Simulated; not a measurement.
# The complex V_O-C_P in YPO4 (I4_1/amd) at charge +1, part 2 of 2

One charge state (+1) of a complex in YPO4 (I4_1/amd), run in a cell of 48 host atoms with 1 site emptied and C put on another atom's site.

Plane-wave PAW DFT, PBEsol; relaxation and single points of a defect supercell at fixed charge in a uniform background.

So far: The structure; Relaxing the atoms, PBEsol.

**3. Single point**

Level of this step: plane-wave PAW DFT, PBEsol; single point of a charged defect supercell on the structure relaxed with PBEsol.

This run also reports how far each state near the gap is spread, and the spin density at the nuclei.

File qp1_M2.point/input.yaml:

```yaml
crystal:
  checkpoint: "../qp1_M2.relax.run"
  host: checkpoint
total_charge: 1
basis:
  ecutwfc: 420
  xc_grid: 2
hamiltonian:
  xc: pbesol
kpoints:
  mp_grid: { grid: [1, 1, 1] }
magnetization:
  spin_polarized: true
  initial_magnetization: 2
  spin_locking: { lock_magnetization: hard }
scf:
  occupations: { method: fixed }
  max_iter: 60
output:
  forces: true
  eigenvalues: true
  charged_corrections:
    epsilon: [3.21, 3.21, 3.63]
    static_epsilon: [8.66, 8.66, 9.87]
    defect_position: [0.791602, 0.378926, 0.208398]
  eigenstates: { localisation: true }
  populations: true
  efg: {}
checkpoint:
  read: "../qp1_M2.relax.run"
  write: "../qp1_M2.point.run"
  compress: false
  write_wavefunctions: false
  write_every: 100000
```

Launch:

```
$ dft run input.yaml --threads 2 --pin off --max-ram 3768MiB --backend cpu --events-out ev --progress --plain --runs-dir out
```

Numbers of over 12 decimals in the logs are rounded to 6 here.

Output:

```text
[...]
crystal.checkpoint: the structure is that of <dir>, a `relax` run, at its step 8: its result, under pbesol at a charge of 1 e; 47 atoms read, 0 with a starting moment; crystal.structure_sha256 for this input is
Y: output.efg is read without spin–orbit coupling, which moves field gradients at and beside such atoms by some per cent and up to a factor of two; PAW files take it under magnetization.noncollinear and magnetization.spin_orbit
[...]
Crystal: 47 atoms, lattice volume = 570.072 Å³
Basis set: ecut = 420 eV, 11153 PW (Γ), exchange–correlation on 128×128×144 points (8 copies of the dense FFT grid, shifted against one another)
Bands: 204, of which v1, the nominal top of the filled ones, is band 156 counted from 1 (155 counted from 0)
Symmetry: 1 space group operations
[...]
k-points: 1
[...]
Stability of the state it starts from, as read at its close in the collinear treatment: not read negative (Ritz values of 1 − χ₀K, real part plus size of imaginary part, from 0.92 to 1.1, by its mixing steps under no symmetry); [...]
Starting moments: Σ|m| = 2 μB on 47 of 47 sites; this step starts from the density that it was given
[...]
SCF iter   1: F=—  HF=-53242.152484 eV  |F-HF|=—  |Δ(HF+E_count)|=         —  Δρ=1.46e-6 (↑1.01e-6 ↓1.46e-6)  dr2=2.07e-8  dr2_m=1.39e-9  M=2.000 μB ∫|m|=2.070 μB  β_m=0.30  ethr=2.10e-11  ⟨swp⟩=3.5  Hψ=995  notcnv=0
[...]
SCF iter   2: F=-53242.152484 eV  HF=-53242.152484 eV  |F-HF|=2.30e-9  |Δ(HF+E_count)|=  2.40e-10  Δρ=7.41e-7 (↑6.29e-7 ↓7.41e-7)  dr2=6.43e-9  dr2_m=3.65e-10  M=2.000 μB ∫|m|=2.070 μB  ethr=6.63e-12  ⟨swp⟩=3.0  Hψ=881  notcnv=0
SCF 1 converged in 2 iterations: F = -53242.152484 eV  dr2 = 6.43e-9
[...]
SCF converged after 2 iterations
[...]
Magnetization: 2.0000 μB (157.0000 up, 155.0000 down)
Absolute magnetization: 2.0704 μB (∫|ρ↑−ρ↓|, with the PAW one-centre terms)
[...]
Per-site moments (μB) at R_I (Å): [(0.00408276, 0.936997), (0.00129876, 0.946432), (0.015270, 0.919492), [... 44 left out ...]
Free energy (F): -53242.152484 eV
[...]
Internal energy: -53242.152484 eV  (E = F + TS)
E sigma→0 (E₀):  -53242.152484 eV
Fermi energy:    8.055016 (↑ 9.600883, ↓ 6.227436) eV
[...]
--- Forces (eV/Å), atoms counted from 1 ---
  atom   1  Y     -0.00342950    -0.00024265    -0.00162111
  atom   2  Y      0.00048280     0.00021912    -0.00010346
  atom   3  Y      0.00303169     0.00020819    -0.00311907
  [... 3 atoms left out ...]
  atom   7  Y     -0.00293673     0.00021118     0.00857077
  [... 4 atoms left out ...]
  atom  12  C      0.00402706    -0.00004515    -0.00910260
  [... 6 atoms left out ...]
  atom  19  O      0.00078525    -0.00185705    -0.00028992
  atom  20  O      0.00067271     0.00199543     0.00022295
  [... 6 atoms left out ...]
  atom  27  O     -0.00207887    -0.00071415    -0.00299606
  [... 2 atoms left out ...]
  atom  30  O      0.00081308    -0.00279976    -0.00008137
  atom  31  O      0.00105231     0.00185040     0.00055073
  [... 4 atoms left out ...]
  atom  36  O      0.00248839    -0.00329230     0.00275860
  [... 6 atoms left out ...]
  atom  43  O      0.00284388     0.00274318     0.00227125
  [... 4 atoms left out ...]
  max |Σ_I F_I| component: 3.42e-5 eV/Å
--- PAW observables at the nuclei: V_zz in 10²¹ V/m², potentials from the cell's mean, atoms counted from 1 ---
  [... 4 lines on atoms farther from the defect left out ...]
  atom   3  Y  V_zz =   +10.172443   η = 0.6774   by run symmetry: allowed
            electrostatic potential = -5713.814799 V   contact ρ = 443145.303258 e/Å³   contact ρ_s (e/Å³): all electrons +0.774110, valence +0.773499
  [... 6 lines on atoms farther from the defect left out ...]
  atom   7  Y  V_zz =    +6.309086   η = 0.2588   by run symmetry: allowed
[...]
atom  12  C  V_zz =    -1.521112   η = 0.1647   by run symmetry: allowed
[...]
atom  19  O  V_zz =    +8.465568   η = 0.0976   by run symmetry: allowed
[...]
atom  20  O  V_zz =    +8.314371   η = 0.1190   by run symmetry: allowed
[...]
atom  27  O  V_zz =   +10.237932   η = 0.4379   by run symmetry: allowed
[...]
atom  30  O  V_zz =    +8.314578   η = 0.1190   by run symmetry: allowed
[...]
atom  31  O  V_zz =    +8.465654   η = 0.0976   by run symmetry: allowed
[...]
atom  36  O  V_zz =   +10.413323   η = 0.7024   by run symmetry: allowed
[...]
atom  43  O  V_zz =   +10.414402   η = 0.7021   by run symmetry: allowed
[...]
F Makov-Payne    = n/a  (the rows are of the electrons' constant alone; dft place-levels tells what screens the charge)
[...]
--- Band table (eV) ---
[...]
--- Löwdin populations: 47 sites ---
  site symbol       q [e]    m [muB]
     0      Y      9.7781     0.0151
     1      Y      9.7701     0.0072
     2      Y      9.7859     0.1091
  [... 3 atoms left out ...]
     6      Y      9.7890     0.1236
  [... 4 atoms left out ...]
    11      C      3.4831     0.3679
  [... 6 atoms left out ...]
    18      O      6.7138     0.0068
    19      O      6.7123     0.0176
  [... 6 atoms left out ...]
    26      O      6.3785     0.3111
  [... 2 atoms left out ...]
    29      O      6.7123     0.0176
    30      O      6.7138     0.0068
  [... 4 atoms left out ...]
    35      O      6.3930     0.3021
  [... 6 atoms left out ...]
    42      O      6.3931     0.3020
  [... 4 atoms left out ...]
  spilling = 0.010539 (of n_electrons = 312.000000)
```

Run time: 18 s. Hardware: 2 threads of Arm Neoverse V2, shared host; peak memory 0.99 GiB; 35 s of CPU time.

From eigenstates.tsv, first k-point; energies on the run's zero. The participation number counts the atoms that a state is spread over, of 47; bands count from 0.

```csv
spin,band,energy (eV),occupation,participation,largest share on,share
down,149,5.836,1.00,29.8,O26,0.05
down,150,5.880,1.00,21.1,O25,0.09
down,151,5.933,1.00,11.7,O32,0.12
down,152,5.939,1.00,13.1,O36,0.13
down,153,5.961,1.00,11.2,O24,0.12
down,154,6.227,1.00,22.9,O36,0.09
down,155,6.509,0.00,7.5,O27,0.22
down,156,10.677,0.00,7.0,C12,0.31
down,157,12.250,0.00,15.8,Y3,0.15
down,158,12.359,0.00,8.3,Y7,0.28
down,159,12.502,0.00,7.3,Y3,0.33
up,151,5.858,1.00,19.7,O36,0.09
up,152,5.868,1.00,13.1,O46,0.17
up,153,5.879,1.00,10.7,O34,0.11
up,154,5.906,1.00,10.4,O24,0.12
up,155,6.287,1.00,30.5,O33,0.04
up,156,9.601,1.00,5.7,C12,0.36
up,157,11.706,0.00,8.4,Y3,0.24
up,158,12.293,0.00,8.3,Y7,0.27
up,159,12.459,0.00,8.7,Y3,0.29
up,160,12.487,0.00,25.9,Y7,0.14
up,161,12.554,0.00,11.7,Y1,0.23
```

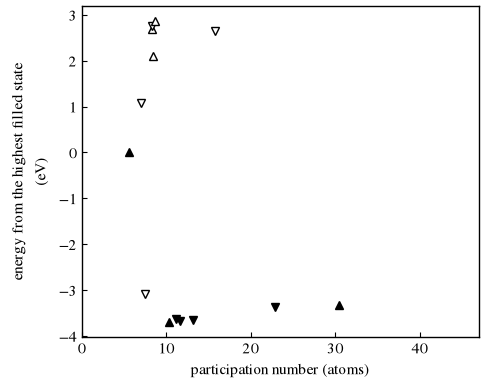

States next to the filling edge at the first k-point: energy against spread. Filled marks are occupied, open marks empty; triangles up and down are the spins.

Under PBEsol at the zone centre alone, the highest filled state is spin up, spread over 6 of 47 atoms, and the lowest empty one, 3.09 eV below it, is spin down, spread over 7 of 47 atoms.

Löwdin populations of the atoms near the centre, and their excess over far atoms of the same element, which can also hold differences between inequivalent host sites (the log counts sites from 0):

```csv
atom,distance from the centre (Å),electrons,excess
C12,0.97,3.483,-
O27,1.78,6.378,-0.331
O36,1.83,6.393,-0.317
O43,1.83,6.393,-0.317
Y7,2.59,9.789,0.007
O20,3.02,6.712,0.003
O30,3.02,6.712,0.003
Y3,3.11,9.786,0.004
```

The largest moments in the atoms' spheres: O27 0.20, O36 0.19, O43 0.19, C12 0.12, Y7 0.02, O32 0.02 μB.

Contact couplings A = (2/3) μ0 ge μB gN μN ρs / (2S h), for each element's most abundant magnetic isotope:

```csv
atom,isotope,distance from the centre (Å),contact spin density (e/Å³),A (MHz)
C12,13C,0.97,0.899,74.9
O36,17O,1.83,0.547,-24.6
O43,17O,1.83,0.547,-24.6
O27,17O,1.78,0.513,-23.1
Y3,89Y,3.11,0.774,-12.6
P10,31P,5.55,0.0660,8.9
P14,31P,4.54,0.0619,8.3
Y1,89Y,4.20,0.400,-6.5
O33,17O,3.40,0.0986,-4.4
O21,17O,5.54,0.0870,-3.9
```

**4. A variation**

The first relaxation is repeated from another random start, with a change in its input.

File qp1_M2.try0/input.yaml:

```yaml
crystal:
  lattice:
    - [0.0, 6.89167327, 6.00136869]
    - [6.89167327, 0.0, 6.00136869]
    - [6.89167327, 6.89167327, 0.0]
  atoms:
    - { symbol: "Y", position: [0.0, 0.0, 0.0] }
    - { symbol: "Y", position: [0.25, 0.25, 0.25] }
    - { symbol: "Y", position: [0.5, 0.5, 0.5] }
    - { symbol: "Y", position: [0.75, 0.75, 0.75] }
    - { symbol: "Y", position: [0.125, 0.625, 0.875] }
    - { symbol: "Y", position: [0.375, 0.875, 0.125] }
    - { symbol: "Y", position: [0.625, 0.125, 0.375] }
    - { symbol: "Y", position: [0.875, 0.375, 0.625] }
    - { symbol: P, position: [0.125, 0.625, 0.375] }
    - { symbol: P, position: [0.375, 0.875, 0.625] }
    - { symbol: P, position: [0.625, 0.125, 0.875] }
    - { symbol: P, position: [0.875, 0.375, 0.125] }
    - { symbol: P, position: [0.0, 0.0, 0.5] }
    - { symbol: P, position: [0.25, 0.25, 0.75] }
    - { symbol: P, position: [0.5, 0.5, 0.0] }
    - { symbol: P, position: [0.75, 0.75, 0.25] }
    - { symbol: O, position: [0.0816684, 0.25708385, 0.74291615] }
    - { symbol: O, position: [0.3316684, 0.50708385, 0.99291615] }
    - { symbol: O, position: [0.5816684, 0.75708385, 0.24291615] }
    - { symbol: O, position: [0.8316684, 0.00708385, 0.49291615] }
    - { symbol: O, position: [0.2066684, 0.88208385, 0.7933316] }
    - { symbol: O, position: [0.4566684, 0.13208385, 0.0433316] }
    - { symbol: O, position: [0.7066684, 0.38208385, 0.2933316] }
    - { symbol: O, position: [0.9566684, 0.63208385, 0.5433316] }
    - { symbol: O, position: [0.13208385, 0.4566684, 0.36791615] }
    - { symbol: O, position: [0.38208385, 0.7066684, 0.61791615] }
    - { symbol: O, position: [0.63208385, 0.9566684, 0.86791615] }
    - { symbol: O, position: [0.88208385, 0.2066684, 0.11791615] }
    - { symbol: O, position: [0.00708385, 0.8316684, 0.6683316] }
    - { symbol: O, position: [0.25708385, 0.0816684, 0.9183316] }
    - { symbol: O, position: [0.50708385, 0.3316684, 0.1683316] }
    - { symbol: O, position: [0.75708385, 0.5816684, 0.4183316] }
    - { symbol: O, position: [0.1683316, 0.99291615, 0.3316684] }
    - { symbol: O, position: [0.4183316, 0.24291615, 0.5816684] }
    - { symbol: O, position: [0.6683316, 0.49291615, 0.8316684] }
    - { symbol: O, position: [0.9183316, 0.74291615, 0.0816684] }
    - { symbol: O, position: [0.0433316, 0.36791615, 0.13208385] }
    - { symbol: O, position: [0.2933316, 0.61791615, 0.38208385] }
    - { symbol: O, position: [0.5433316, 0.86791615, 0.63208385] }
    - { symbol: O, position: [0.7933316, 0.11791615, 0.88208385] }
    - { symbol: O, position: [0.11791615, 0.7933316, 0.2066684] }
    - { symbol: O, position: [0.36791615, 0.0433316, 0.4566684] }
    - { symbol: O, position: [0.61791615, 0.2933316, 0.7066684] }
    - { symbol: O, position: [0.86791615, 0.5433316, 0.9566684] }
    - { symbol: O, position: [0.24291615, 0.4183316, 0.75708385] }
    - { symbol: O, position: [0.49291615, 0.6683316, 0.00708385] }
    - { symbol: O, position: [0.74291615, 0.9183316, 0.25708385] }
    - { symbol: O, position: [0.99291615, 0.1683316, 0.50708385] }
  supercell: [1, 1, 1]
  defects: [{ vacancy: 22 }, { substitution: { at: 11, symbol: C } }]
total_charge: 1
basis:
  ecutwfc: 420
  xc_grid: 2
hamiltonian:
  xc: pbesol
kpoints:
  mp_grid: { grid: [1, 1, 1] }
magnetization:
  spin_polarized: true
  initial_magnetization: 2
  spin_locking: { lock_magnetization: hard }
scf:
  occupations: { method: fixed }
  max_iter: 60
output:
  forces: true
  charged_corrections:
    epsilon: [3.21, 3.21, 3.63]
    static_epsilon: [8.66, 8.66, 9.87]
    defect_position: [0.791602, 0.378926, 0.208398]
relax:
  f_tol: 0.1
  max_steps: 40
  random_displacement: { amplitude: 0.05, seed: 9503 }
```

Output:

```text
[...]
Crystal: 47 atoms, lattice volume = 570.072 Å³
Basis set: ecut = 420 eV, 11153 PW (Γ), exchange–correlation on 128×128×144 points (8 copies of the dense FFT grid, shifted against one another)
Bands: 204, of which v1, the nominal top of the filled ones, is band 156 counted from 1 (155 counted from 0)
Symmetry: 1 space group operations
k-points: 1
[...]
Starting moments: Σ|m| = 2 μB on 47 of 47 sites
[...]
SCF iter   1: F=—  HF=-53258.673049 eV  |F-HF|=—  |Δ(HF+E_count)|=         —  Δρ=5.08e-2 (↑4.37e-2 ↓5.08e-2)  dr2=7.08e1  dr2_m=6.92e-1  M=2.000 μB ∫|m|=2.065 μB  β_m=0.30  ethr=3.10e-3  ⟨swp⟩=6.0  Hψ=1242  notcnv=0  defer=84
[...]
SCF iter  12: F=-53238.588011 eV  HF=-53238.588015 eV  |F-HF|=4.12e-6  |Δ(HF+E_count)|=   3.95e-5  Δρ=3.97e-5 (↑2.78e-5 ↓3.97e-5)  dr2=2.34e-5  dr2_m=9.18e-7  M=2.000 μB ∫|m|=2.130 μB  ethr=1.83e-8  ⟨swp⟩=3.5  Hψ=921  notcnv=0
SCF 1 converged in 12 iterations: F = -53238.588011 eV  dr2 = 2.34e-5
[...]
relax step   1: F+E_penalty+E_count = -53238.58801095 eV  Δ(F+E_penalty+E_count) = +0.000e0 eV  max|allowed force component| = 4.973e0 eV/Å  Δτ_max = 0.0000 Å  (12 SCF iters, dr2 threshold 1.00e-4 eV, accepted)
[...]
relax step   2: F+E_penalty+E_count = -53240.98618438 eV  Δ(F+E_penalty+E_count) = -2.398e0 eV  max|allowed force component| = 3.228e0 eV/Å  Δτ_max = 0.1621 Å  (10 SCF iters, dr2 threshold 1.00e-4 eV, accepted)
[...]
[... 4 atoms left out ...]
  atom  12  C     -0.03611610    -0.00488934     0.00880863
  [... 6 atoms left out ...]
  atom  19  O      0.00398875    -0.00737203    -0.00253694
  atom  20  O      0.00236296     0.01030755     0.00641969
  [... 6 atoms left out ...]
  atom  27  O      0.02033471     0.00163719    -0.00244442
  [... 2 atoms left out ...]
  atom  30  O      0.00112841    -0.00601664     0.00236378
  atom  31  O      0.00434197     0.01008851    -0.00512500
  [... 4 atoms left out ...]
  atom  36  O      0.00409491    -0.04524490     0.00023197
  [... 6 atoms left out ...]
  atom  43  O      0.00274036     0.04763464    -0.00531098
  [... 4 atoms left out ...]
  max |Σ_I F_I| component: 3.01e-5 eV/Å
[...]
--- Band table (eV) ---
[...]
--- Relaxed structure (6 steps of the walk, 6 accepted, 0 SCFs on fresh bases) ---
  F+E_penalty+E_count = -53242.15205687 eV   max|allowed force component| = 4.763e-2 eV/Å
  atoms:
    - { symbol: Y, position: [0.004107, 0.000603, -0.004175] }
    - { symbol: Y, position: [0.247134, 0.249839, 0.252837] }
    - { symbol: Y, position: [0.493589, 0.506864, 0.506332] }
[...]
- { symbol: Y, position: [0.629963, 0.123890, 0.369921] }
[...]
- { symbol: C, position: [0.895373, 0.370115, 0.104553] }
[...]
- { symbol: O, position: [0.584272, 0.751786, 0.241292] }
    - { symbol: O, position: [0.828268, 0.013815, 0.492672] }
[...]
- { symbol: O, position: [0.885309, 0.221784, 0.114521] }
    [... 2 atoms left out ...]
    - { symbol: O, position: [0.507197, 0.334869, 0.171608] }
    - { symbol: O, position: [0.758662, 0.577435, 0.415602] }
    [... 4 atoms left out ...]
    - { symbol: O, position: [0.028646, 0.359316, 0.132812] }
    [... 6 atoms left out ...]
    - { symbol: O, position: [0.867163, 0.520931, 0.971274] }
    [... 4 atoms left out ...]
[key lines of the parts left out:]
SCF converged after 10 iterations
Magnetization: 2.0000 μB (157.0000 up, 155.0000 down)
Free energy (F): -53242.152057 eV
Fermi energy:    8.043475 (↑ 9.571484, ↓ 6.227730) eV
```

The job ended after 78 s (2 threads; peak memory 1 GiB; 2.5 min of CPU time).

What was changed: loose forces. The energy moves by 0.4 meV alone, so this change doesn't matter here.

From the caveats of place-levels on the PBEsol run of this state at the zone centre alone, each cut to its opening words:

- charge +1 (2 μB): how wide its charge is, is not read beside other atoms or cores, and a band state would take no correction
- charge +1 (2 μB): its only k-point is the zone centre, where a defect's energies can be off by tenths of an eV or more
- charge +1 (2 μB): its moments are held at its close (magnetization.spin_locking), by a field of 1.546 eV a Bohr magneton, and its energy and levels are of the state that this [...]
- charge +1 (2 μB): flagged: stability check not made

**5. Summary of results**

| Item | Value |
| --- | --- |
| charge | +1 |
| total moment | 2.00 μB, locked in the input |
| energy over the lowest state of this charge, uncorrected | 4.24 eV |
| energy gained in the first finished relaxation of this state as set up | 3.61 eV, from the randomly displaced start |
| largest displacement from the ideal sites | 0.20 Å |
| atoms nearest to the centre | C 0.97, O 1.78, O 1.83, O 1.83, Y 2.59, O 3.02, O 3.02 Å |
| correction by place-levels, image charge and alignment (PBEsol) | -0.16 eV |
| highest filled state at the first k-point | spin up, spread over 6 of 47 atoms |
| lowest empty state at the first k-point | 3.09 eV below it, spin down, spread over 7 of 47 atoms |
| largest contact hyperfine coupling | 75 MHz (13C, C12) |

In words: At charge +1 the cell relaxes by 3.61 eV from its start (a figure that depends in part on that start) in its first finished relaxation; after the last one (PBEsol) atoms stand up to 0.20 Å from the ideal sites; at the first k-point the highest filled state is spread over 6 of 47 atoms and the lowest empty one lies 3.09 eV below it. place-levels (PBEsol) holds charge +1 at 0 μB (lowest) and 2 μB (4.17 eV over the lowest), and puts (+2/+1) at 0.00 eV (with band filling) and (+1/0) at 4.12 eV above the valence top, with a gap of 6.08 eV. Another run of this charge, with another spin or start, lies 4.24 eV lower under PBEsol at the zone centre alone, so this is not the ground state. The energy fell by 3.610 eV from the randomly displaced start; against the sites as typed, C12 ends farthest off, by 0.20 Å, once the mean shift is taken out. What this leaves open: sampling at the zone centre alone can move energies of charged and open-shell states by tenths of an eV or more in cells of this size; PBEsol makes the gap too small and tends to spread out bound carriers.

[Logs are printed without paths, hosts, clocks, repeated set-up lines and the standing remarks that a program may print on its own settings, such as how far it seeks lower states.]

[Hosts, paths, dates, database ids (printed as entryN), source tags and the programs' standing remarks are cut or masked in the printed files.]

[A defect's name tells the site on which it was built; relaxed atoms can leave that site.]

[For some hosts the program warned that the k-mesh of the response run may be too coarse for force constants and the static dielectric constant; such warnings are not shown here.]
